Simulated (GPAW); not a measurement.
# O K ELNES/XANES of Ta2O5 (Pmmm) from DFT, part 2 of 4

Aim: the dependence of the O K near-edge features of Ta2O5 (Pmmm) on volume.

GPAW 26.7.0; X-ray absorption from dipole matrix elements to empty bands, plane-wave PAW PBE.

So far. Step 2 (Ground state of the crystal): The mesh shows a gap of only 0.28 eV, so the system is treated as a metal and the core electron is put at the Fermi level (neutral cell).

### Step 4. Spectrum with XCH, O atom 4

The holes are 5.4 Å apart. In GPAW the data set carries the hole's charge, so charge=0 means a charged cell and charge=-1 a neutral one. The excited electron is kept in the cell, where it fills the lowest empty states and screens the hole. After the field has converged, empty bands are computed with the density fixed and the dipole matrix elements are summed.

The absorber has 2 Ta at 1.84 Å (linear, site symmetry mmm).

File xas.py:

```python
import numpy as np
from ase import Atoms
from ase.parallel import parprint, paropen
from gpaw import GPAW, PW, FermiDirac, Mixer, MixerDif, setup_paths
from gpaw.test import gen
setup_paths.insert(0, '.')
gen('O', name='fch1s', xcname='PBE', corehole=(1, 0, 1), write_xml=True)
from gpaw.mpi import world
world.barrier()

atoms = Atoms('Ta4O10',
    cell=[[-3.677, 3.897, 0],
     [-3.677, -3.897, 0],
     [3.677, 0, 6.217]],
    scaled_positions=[[0, 0, 0],
     [0.5, 0.5, 0],
     [0, 0, 0.5],
     [0.5, 0.5, 0.5],
     [0.25, 0.75, 0],
     [0.75, 0.25, 0],
     [0.75, 0.75, 0],
     [0.25, 0.25, 0],
     [0.25, 0.75, 0.5],
     [0.75, 0.25, 0.5],
     [0.3405, 0.3405, 0.681],
     [0.8405, 0.8405, 0.681],
     [0.1595, 0.1595, 0.319],
     [0.6595, 0.6595, 0.319]],
    pbc=True)
atoms.calc = calc = GPAW(legacy_gpaw=True, mode=PW(500, force_complex_dtype=True), xc='PBE', setups={6: 'fch1s'},
    kpts={'size': (4, 4, 4), 'gamma': True}, occupations=FermiDirac(0.1),
    charge=-1, mixer=Mixer(0.1, 5, 50), maxiter=150,
    convergence={'density': 0.0001, 'eigenstates': 1e-6}, txt='scf.txt')
energy = atoms.get_potential_energy() + calc.get_reference_energy()
ef = calc.get_fermi_level()
out = dict(energy=energy, fermi=ef, forces=atoms.get_forces().tolist())
parprint(f'all-electron energy {energy:.4f} eV, Fermi level {ef:.4f} eV')
ev = np.array([[calc.get_eigenvalues(k, s) for k in range(len(calc.get_ibz_k_points()))] for s in range(calc.get_number_of_spins())])
out['homo'], out['lumo'], out['counts'] = ev[ev < ef].max(), ev[ev > ef].min(), sorted(set((ev < ef).sum((0, 2)).tolist()))
out['filled'] = (ev[:, 0] < ef).sum(1).tolist()

from ase.units import Ha
from gpaw.xas import dipole_matrix_elements
nb = int(calc.get_number_of_electrons() / 2) + 129
top, nb = nb, nb + 8 + nb // 12
nscf = calc.fixed_density(kpts={'size': (5, 5, 5), 'gamma': True}, nbands=nb,
    convergence={'bands': top, 'eigenstates': 5e-3}, maxiter=60, txt='nscf.txt')
cell = atoms.cell.array
ops = [cell.T @ U.T @ np.linalg.inv(cell.T) for U in nscf.wfs.kd.symmetry.op_scc]
E = np.arange(-6, 34, 0.1)
fwhm = np.interp(E, [4, 25], [0.9, 3.5])
Y, X, zero, highest = 0, 0, 1e9, 1e9
for spin in range(nscf.get_number_of_spins()):
    wfs = nscf.wfs
    mine = wfs.bd.get_slice()  # this rank's bands
    A = dipole_matrix_elements(wfs.setups[6])
    eps = np.zeros((wfs.kd.nibzkpts, nb))
    d = np.zeros((3, A.shape[1], wfs.kd.nibzkpts, nb), complex)
    for kpt in wfs.kpt_u:
        if kpt.s == spin and 6 in kpt.P_ani:
            eps[kpt.k, mine] = kpt.eps_n * Ha
            d[:, :, kpt.k, mine] = (kpt.weight * wfs.nspins / 2) ** 0.5 * np.inner(A, kpt.P_ani[6])
    world.sum(eps)
    world.sum(d)
    T = np.einsum('amkn,bmkn->abkn', d, d.conj()).real
    T = sum(np.einsum('ai,ijkn,bj->abkn', R, T, R) for R in ops) / len(ops)
    empty = eps > ef
    zero, highest = min(zero, eps[empty].min()), min(highest, eps[:, top - 1].min())
    lines = [(eps, T, empty)] if spin == 0 else lines + [(eps, T, empty)]
for eps, T, empty in lines:
    f = np.einsum('aakn->akn', T).reshape(3, -1)
    x = eps.ravel() - zero
    w = np.interp(x, E, fwhm) / 2.35482
    g = np.exp(-0.5 * ((E[:, None] - x) / w) ** 2) / (w * (2 * np.pi) ** 0.5)
    Y = Y + (f * empty.ravel()) @ g.T
    X = X + (f * ~empty.ravel()) @ g.T
out.update(E=E.round(2).tolist(), xas=Y.tolist(), xes=X.tolist(), zero=zero, valid=highest - zero, nk=len(eps), nb=nb)
for i in range(0, len(E), 10):
    parprint(f'{E[i]:7.2f}', *(f'{v:10.3e}' for v in Y[:, i]))
import json
with paropen('out.json', 'w') as f:
    json.dump(out, f)
```

The run is started by

```bash
> OMP_NUM_THREADS=1 mpirun -n 4 gpaw python xas.py
```

Numbers of over 12 decimals in the logs are rounded to 6 here.

The program printed:

```text
Input parameters:
  charge: -1
  convergence: {density: 0.0001,
                eigenstates: 1e-06}
  kpts: {gamma: True,
         size: (4, 4, 4)}
  maxiter: 150
  mixer: {backend: pulay,
          beta: 0.1,
          method: separate,
          nmaxold: 5,
          weight: 50}
  mode: {ecut: 500.0,
         force_complex_dtype: True,
         name: pw}
  occupations: {fixmagmom: False,
                name: fermi-dirac,
                width: 0.1}
  setups: {6: fch1s}
  xc: PBE

Initialize ...

[... PAW data sets ...]

Reference energy: -1716543.489683  # eV

Spin-paired calculation

[... convergence settings ...]
Symmetries present (total): 4
  [... symmetry matrices ...]

64 k-points: 4 x 4 x 4 Monkhorst-Pack grid + [1/8,1/8,1/8]
18 k-points in the irreducible part of the Brillouin zone
       k-points in crystal coordinates                weights
   0:     0.00000000    0.00000000    0.00000000          1/64
   1:     0.00000000    0.00000000    0.25000000          2/64
   2:     0.00000000    0.00000000    0.50000000          1/64
   3:     0.25000000   -0.25000000    0.00000000          2/64
   4:     0.25000000   -0.25000000    0.25000000          4/64
   5:     0.25000000   -0.25000000    0.50000000          2/64
   6:     0.25000000    0.00000000    0.00000000          8/64
   7:     0.25000000    0.00000000    0.50000000          8/64
   8:     0.25000000    0.25000000   -0.25000000          2/64
   9:     0.25000000    0.25000000    0.25000000          2/64
          ...
  17:     0.50000000    0.50000000    0.50000000          1/64

Wave functions: Plane wave expansion
  Cutoff energy: 500.000 eV
  Number of coefficients (min, max): 4513, 4546
  Pulay-stress correction: 0.000000 eV/Ang^3 (de/decut=0.000000)
  Using FFTW library
  Wavefunction extrapolation:
    Improved wavefunction reuse through dual PAW basis

Occupation numbers: Fermi-Dirac:
  width: 0.1000  # eV

Eigensolver
   Davidson(niter=2)

Densities:
  Coarse grid: 40*40*40 grid
  Fine grid: 80*80*80 grid
  Total Charge: 0.000000

Density mixing:
  Method: separate
  Backend: pulay
  Linear mixing parameter: 0.1
  old densities: 5
  Width of damping distribution: 1.1
  Damping of long wavelength oscillations: 50

[... Hamiltonian set-up ...]
Number of atoms: 14
Number of atomic orbitals: 92
Number of bands in calculation: 72
Number of valence electrons: 113
Bands to converge: occupied

... initialized

Initializing position-dependent things.

Density initialized from atomic densities
Creating initial wave functions:
  72 bands from LCAO basis set

             O     O  O
                 Ta        Ta

             O  O     O
              O
        O    Ta  O    Ta
            O

Atomic positions and initial magnetic moments

Positions:
   0 Ta     0.000000    0.000000    0.000000    ( 0.0000,  0.0000,  0.0000)
   1 Ta    -3.677000    0.000000    0.000000    ( 0.0000,  0.0000,  0.0000)
   2 Ta     1.838500    0.000000    3.108500    ( 0.0000,  0.0000,  0.0000)
   3 Ta    -1.838500    0.000000    3.108500    ( 0.0000,  0.0000,  0.0000)
   4 O     -3.677000   -1.948500    0.000000    ( 0.0000,  0.0000,  0.0000)
   5 O     -3.677000    1.948500    0.000000    ( 0.0000,  0.0000,  0.0000)
   6 O     -5.515500   -0.000000    0.000000    ( 0.0000,  0.0000,  0.0000)
[...]
11 O     -3.677000   -0.000000    4.233777    ( 0.0000,  0.0000,  0.0000)
  12 O      0.000000   -0.000000    1.983223    ( 0.0000,  0.0000,  0.0000)
  13 O     -3.677000   -0.000000    1.983223    ( 0.0000,  0.0000,  0.0000)

Unit cell:
           periodic     x           y           z      points  spacing
  1. axis:    yes   -3.677000    3.897000    0.000000    40     0.1228
  2. axis:    yes   -3.677000   -3.897000    0.000000    40     0.1228
  3. axis:    yes    3.677000    0.000000    6.217000    40     0.1554

  Lengths:   5.357886   5.357886   7.222978
  Angles:  110.448388 110.448388  93.327575

Effective grid spacing dv^(1/3) = 0.1407

iter:   1  -160.883844
iter:   2  -149.826900   -0.76  -0.91
iter:   3  -139.369298   +0.05  -1.01
iter:   4  -139.071909   -1.36  -1.39
iter:   5  -139.060823   -1.30  -1.39
iter:   6  -138.869190   -1.87  -1.56
iter:   7  -138.653677   -1.55  -1.71
iter:   8  -138.613589   -2.73  -2.16
iter:   9  -138.606176c  -3.44  -2.45
iter:  10  -138.601282c  -3.29  -2.56
iter:  11  -138.601102c  -4.65  -2.79
iter:  12  -138.600961c  -4.65  -2.93
iter:  13  -138.600724c  -5.35  -3.18
iter:  14  -138.600462c  -4.56  -3.27
iter:  15  -138.600442c  -5.69  -3.76
iter:  16  -138.600401c  -5.90  -3.91
iter:  17  -138.600392c  -6.58c -3.98
iter:  18  -138.600374c  -6.68c -4.06c

Converged after 18 iterations.

Dipole moment: (-0.446432, -0.000000, 0.000000) |e|*Ang

Energy contributions relative to reference atoms: (reference = -1716543.489683)

Kinetic:       +143.279022
Potential:     -162.234750
External:        +0.000000
XC:            -120.127632
Entropy (-ST):   -0.161097
Local:           +0.563534
SIC:             +0.000000
--------------------------
Free energy:   -138.680923
Extrapolated:  -138.600374

Showing only first 2 kpts
 Kpt  Band  Eigenvalues  Occupancy
  0    54      4.87055    2.00000
  0    55      5.07411    2.00000
  0    56      6.85146    1.91083
  0    57      7.19300    0.82641

  1    54      4.85790    2.00000
  1    55      5.02390    2.00000
  1    56      7.13676    1.10544
[...]
Fermi level: 7.15793

No gap
No difference between direct/indirect transitions

Forces in eV/Ang:
  0 Ta   -5.48035    0.00000    0.00000
  1 Ta    5.48035    0.00000    0.00000
  2 Ta   -0.00000    0.00000    0.70854
  3 Ta   -0.00000    0.00000   -0.70854
  4 O    -0.00000   -0.00000    0.00000
  5 O    -0.00000    0.00000    0.00000
  6 O     0.00000    0.00000    0.00000
[...]
11 O     0.60051   -0.00000    0.40125
 12 O     0.60051    0.00000   -0.40125
 13 O    -0.60051    0.00000   -0.40125
Scalar-relativistic atomic PBE calculation for O (Oxygen, Z=8)
Core hole in 1s state (1s occupation: 1.0)
300 radial gridpoints.
|------------------------------------------------|
|------------------------------------------------|
[... the atom generator's iteration count ...]

Energy contributions:
-------------------------
Kinetic:      +54.482386
XC:            -6.221029
Potential:   -102.872811
-------------------------
Total:        -54.611454

state      eigenvalue         ekin         rmax
-----------------------------------------------
1s^1.0 :   -21.894578    30.998381        0.126
2s^2.0 :    -1.608483     4.112072        0.796
2p^4.0 :    -1.062351     3.814965        0.685
-----------------------------------------------
(units: Bohr and Hartree)

Generating PAW setup
Kinetic energy of the core from tauc = 31.023928
Cutoffs:
rc(s)=1.300
rc(p)=1.130
rc(d)=1.170
rc(vbar)=1.300
rc(comp)=1.260
rc(nct)=1.300

Kinetic energy of the core states: 30.998381
Charge: 1.0
Core electrons: 1.0
Valence electrons: 6.0
Pseudo-core charge: 0.000187
Shape function alpha=6.299
Pseudo-electron charge 5.288669
state    eigenvalue         norm
--------------------------------
2s(2) :    -1.608483     1.066038
*s    :    -0.608483
2p(4) :    -1.062351     0.789101
*p    :    -0.062351
*d    :     0.000000
--------------------------------

Diagonalizing with gridspacing h=0.050

state   all-electron     PAW
-------------------------------
2s:      -1.608483    -1.609927
2p:      -1.062351    -1.068630
*d:                   -0.061610
*f:                   -0.013338
-------------------------------
<dir> UserWarning: Initial realspace grid (28,28,40) inconsistent with symmetries.
  warnings.warn(
<dir> UserWarning: Using symmetrized grid: (40,40,40).

  warnings.warn('Using symmetrized grid: ({},{},{}).\n'.format(*N_c))
<dir> UserWarning: Initial realspace grid (28,28,40) inconsistent with symmetries.
  warnings.warn(
<dir> UserWarning: Initial realspace grid (28,28,40) inconsistent with symmetries.
  warnings.warn(
<dir> UserWarning: Using symmetrized grid: (40,40,40).

  warnings.warn('Using symmetrized grid: ({},{},{}).\n'.format(*N_c))
<dir> UserWarning: Initial realspace grid (28,28,40) inconsistent with symmetries.
  warnings.warn(
<dir> UserWarning: Using symmetrized grid: (40,40,40).

  warnings.warn('Using symmetrized grid: ({},{},{}).\n'.format(*N_c))
<dir> UserWarning: Using symmetrized grid: (40,40,40).

  warnings.warn('Using symmetrized grid: ({},{},{}).\n'.format(*N_c))
all-electron energy -1716682.0901 eV, Fermi level 7.1579 eV
[...]
31.00  1.614e-05  4.094e-05  3.343e-05
  32.00  1.744e-05  5.353e-05  4.071e-05
  33.00  2.025e-05  6.037e-05  5.121e-05
```

Run time: 2.1 min. Hardware: 4 MPI ranks of AMD EPYC 9R14 (Zen 4), shared host; peak memory 0.58 GiB; 8.5 min of CPU time.

The O K spectrum, O atom 4, excited-electron core hole (neutral cell) (energy from the lowest empty level; intensity scaled to a mean of 1 over the first 20 eV; polarised curves are means over the symmetry-equivalent atoms):

```tsv
E (eV)	isotropic	ε ∥ x	ε ∥ y	ε ∥ z
-2.0	0.00	0.00	0.00	0.00
-0.5	0.08	0.00	0.01	0.22
1.0	0.72	0.02	0.40	1.75
2.5	1.29	0.02	1.86	1.99
4.0	0.70	0.00	1.44	0.64
5.5	0.17	0.08	0.15	0.29
7.0	1.00	0.89	0.88	1.24
8.5	1.27	2.24	0.69	0.87
10.0	1.29	2.49	0.84	0.54
11.5	1.37	2.91	0.57	0.64
13.0	1.51	3.41	0.82	0.31
14.5	1.24	2.02	1.15	0.55
16.0	0.74	0.53	0.75	0.94
17.5	0.71	0.31	0.60	1.22
19.0	0.83	0.35	0.74	1.40
20.5	0.77	0.34	1.01	0.97
22.0	0.78	0.32	1.35	0.66
23.5	0.60	0.25	1.06	0.50
25.0	0.39	0.20	0.52	0.44
26.5	0.36	0.20	0.29	0.58
28.0	0.39	0.22	0.24	0.71
29.5	0.40	0.24	0.36	0.60
31.0	0.50	0.27	0.67	0.55
```

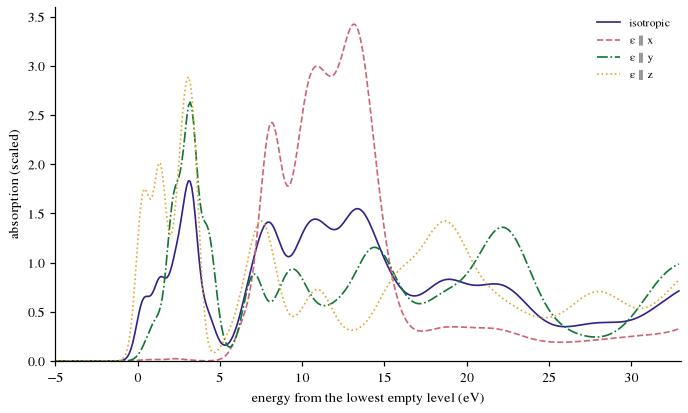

The O K edge, O atom 4, excited-electron core hole (neutral cell): main maxima at 3.1, 10.8 and 13.4 eV.

Main maxima below 24 eV (height): 3.1 eV (1.83), 8.0 eV (1.41), 10.8 eV (1.44), 13.4 eV (1.55) and 18.9 eV (0.83). A K edge sees empty p states; the first features are O p mixed into the empty d states of the Ta neighbours, and the broad ones above probably into the cations' higher empty bands.

The total-energy difference is 538.03 eV. One term is added: -8.91 eV, since the hole is spin-paired here and a spin-polarised one costs that much less in the free atom (computed apart). The photon energy is then 529.12 eV. The functional leaves an error of a few eV in such absolute values.

### Step 5. Supercell without a hole, the energy reference

The cell changes for the next run, so it gets a reference energy of its own.

The cell differs from the one that the last finished run ended in (a 5.358 → 5.249 Å, b 5.358 → 5.249 Å, c 7.223 → 7.076 Å).

File scf.py:

```python
import numpy as np
from ase import Atoms
from ase.parallel import parprint, paropen
from gpaw import GPAW, PW, FermiDirac, Mixer, MixerDif, setup_paths
from gpaw.test import gen
setup_paths.insert(0, '.')
gen('O', name='nch1s', xcname='PBE', corehole=(1, 0, 0), write_xml=True)
from gpaw.mpi import world
world.barrier()

atoms = Atoms('Ta4O10',
    cell=[[-3.60193812, 3.81744707, 0],
     [-3.60193812, -3.81744707, 0],
     [3.60193812, 0, 6.09008684]],
    scaled_positions=[[0, 0, 0],
     [0.5, 0.5, 0],
     [0, 0, 0.5],
     [0.5, 0.5, 0.5],
     [0.25, 0.75, 0],
     [0.75, 0.25, 0],
     [0.75, 0.75, 0],
     [0.25, 0.25, 0],
     [0.25, 0.75, 0.5],
     [0.75, 0.25, 0.5],
     [0.3405, 0.3405, 0.681],
     [0.8405, 0.8405, 0.681],
     [0.1595, 0.1595, 0.319],
     [0.6595, 0.6595, 0.319]],
    pbc=True)
atoms.calc = calc = GPAW(legacy_gpaw=True, mode=PW(500, force_complex_dtype=True), xc='PBE', setups={6: 'nch1s'},
    kpts={'size': (4, 4, 4), 'gamma': True}, occupations=FermiDirac(0.1),
    charge=0, mixer=Mixer(0.1, 5, 50), maxiter=150,
    convergence={'density': 0.0001, 'eigenstates': 1e-6}, txt='scf.txt')
energy = atoms.get_potential_energy() + calc.get_reference_energy()
ef = calc.get_fermi_level()
out = dict(energy=energy, fermi=ef, forces=atoms.get_forces().tolist())
parprint(f'all-electron energy {energy:.4f} eV, Fermi level {ef:.4f} eV')
ev = np.array([[calc.get_eigenvalues(k, s) for k in range(len(calc.get_ibz_k_points()))] for s in range(calc.get_number_of_spins())])
out['homo'], out['lumo'], out['counts'] = ev[ev < ef].max(), ev[ev > ef].min(), sorted(set((ev < ef).sum((0, 2)).tolist()))
out['filled'] = (ev[:, 0] < ef).sum(1).tolist()
import json
with paropen('out.json', 'w') as f:
    json.dump(out, f)
```

The run is started by

```bash
> OMP_NUM_THREADS=1 mpirun -n 4 gpaw python scf.py
```

The program printed:

```text
Input parameters:
  convergence: {density: 0.0001,
                eigenstates: 1e-06}
  kpts: {gamma: True,
         size: (4, 4, 4)}
  maxiter: 150
  mixer: {backend: pulay,
          beta: 0.1,
          method: separate,
          nmaxold: 5,
          weight: 50}
  mode: {ecut: 500.0,
         force_complex_dtype: True,
         name: pw}
  occupations: {fixmagmom: False,
                name: fermi-dirac,
[...]
<dir> UserWarning: Initial realspace grid (28,28,40) inconsistent with symmetries.
  warnings.warn(
<dir> UserWarning: Initial realspace grid (28,28,40) inconsistent with symmetries.
  warnings.warn(
<dir> UserWarning: Using symmetrized grid: (40,40,40).

  warnings.warn('Using symmetrized grid: ({},{},{}).\n'.format(*N_c))
<dir> UserWarning: Using symmetrized grid: (40,40,40).

  warnings.warn('Using symmetrized grid: ({},{},{}).\n'.format(*N_c))
all-electron energy -1717218.8399 eV, Fermi level 6.6947 eV
[key lines of the parts left out:]
Converged after 16 iterations.
Dipole moment: (-0.000000, 0.000000, -0.000000) |e|*Ang
Free energy:   -120.559763
Fermi level: 6.69471
```

The job ended after 45 s (4 MPI ranks; peak memory 0.38 GiB; 2.9 min of CPU time).

Reference energy: -1717218.840 eV with the cores included.

### Step 6. Spectrum with XCH, O atom 4

Shorter bonds are expected to push antibonding states and scattering resonances up, and longer ones down; the cell is scaled to test that.

Changed against the first core-hole run: volume scale from 1 to 0.94.

xas.py, as its differences from that of step 4:

```diff
@@ -11,5 +11,5 @@
 atoms = Atoms('Ta4O10',
-    cell=[[-3.677, 3.897, 0],
-     [-3.677, -3.897, 0],
-     [3.677, 0, 6.217]],
+    cell=[[-3.60193812, 3.81744707, 0],
+     [-3.60193812, -3.81744707, 0],
+     [3.60193812, 0, 6.09008684]],
     scaled_positions=[[0, 0, 0],
@@ -43,3 +43,3 @@
 from gpaw.xas import dipole_matrix_elements
-nb = int(calc.get_number_of_electrons() / 2) + 129
+nb = int(calc.get_number_of_electrons() / 2) + 123
 top, nb = nb, nb + 8 + nb // 12
```

The run is started by

```bash
> OMP_NUM_THREADS=1 mpirun -n 4 gpaw python xas.py
```

The program printed:

```text
Input parameters:
  charge: -1
  convergence: {density: 0.0001,
                eigenstates: 1e-06}
  kpts: {gamma: True,
         size: (4, 4, 4)}
  maxiter: 150
  mixer: {backend: pulay,
          beta: 0.1,
          method: separate,
          nmaxold: 5,
          weight: 50}
  mode: {ecut: 500.0,
         force_complex_dtype: True,
         name: pw}
  occupations: {fixmagmom: False,
[...]
warnings.warn('Using symmetrized grid: ({},{},{}).\n'.format(*N_c))
<dir> UserWarning: Initial realspace grid (28,28,40) inconsistent with symmetries.
  warnings.warn(
<dir> UserWarning: Using symmetrized grid: (40,40,40).

  warnings.warn('Using symmetrized grid: ({},{},{}).\n'.format(*N_c))
all-electron energy -1716680.6628 eV, Fermi level 8.0253 eV
[...]
32.00  1.448e-05  3.963e-05  3.291e-05
  33.00  1.551e-05  5.289e-05  3.863e-05
[key lines of the parts left out:]
Converged after 16 iterations.
Dipole moment: (-0.436086, 0.000000, -0.000000) |e|*Ang
Free energy:   -137.247945
Fermi level: 8.02532
```

It took 2.1 min on 4 MPI ranks; peak memory 0.56 GiB.

```tsv
E (eV)	first run	this run
-2.0	0.00	0.00
-1.0	0.00	0.00
0.0	0.42	0.42
1.0	0.72	0.67
2.0	0.92	0.82
3.0	1.79	1.51
4.0	0.70	1.13
5.0	0.20	0.36
6.0	0.34	0.23
7.0	1.00	0.77
8.0	1.41	1.09
9.0	1.08	1.27
10.0	1.29	1.07
11.0	1.43	1.31
12.0	1.34	1.38
13.0	1.51	1.46
14.0	1.44	1.54
15.0	1.04	1.30
16.0	0.74	0.93
17.0	0.67	0.70
18.0	0.77	0.71
19.0	0.83	0.82
20.0	0.78	0.83
21.0	0.77	0.79
22.0	0.78	0.79
23.0	0.69	0.77
24.0	0.52	0.64
25.0	0.39	0.47
26.0	0.35	0.37
27.0	0.37	0.34
28.0	0.39	0.37
29.0	0.39	0.39
30.0	0.42	0.39
31.0	0.50	0.41
32.0	0.61	0.48
```

The scaled spectrum changes by 16 % r.m.s. A shift of +0.4 eV leaves 9 %. The highest intensity below 16 eV goes from 3.1 eV (1.83) to 3.4 eV (1.89).

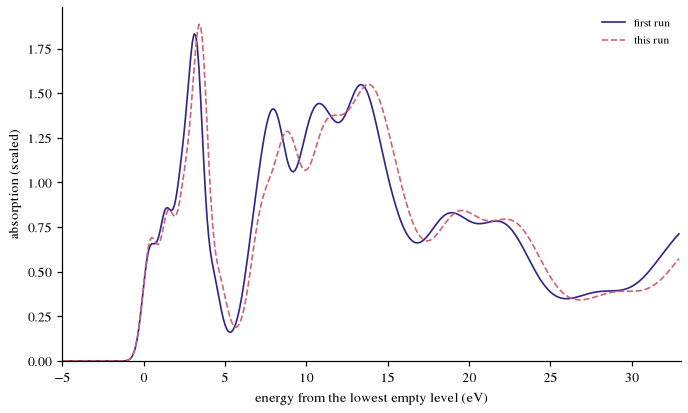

The effect of the change (volume scale from 1 to 0.94).

The photon energy of the zero moves by +0.14 eV.

[end of part 2 of 4]

[Banner, clock and machine lines of the logs are left out without a mark of their own.]

[Logs are printed without paths, hosts, clocks, repeated set-up lines and the standing remarks that a program may print on its own settings, such as how far it seeks lower states.]

[Hosts, paths, dates, database ids (printed as entryN), source tags and the programs' standing remarks are cut or masked in the printed files.]

[Lists of maxima count a maximum above −3 eV only where it reaches 4 % of the highest in the window and stands out from its surroundings by 2 % of it (1.5 % where it reaches 55 %); shoulders and weaker maxima are passed over, and of the rest the first, up to two pre-edge ones and the few strongest are named.]
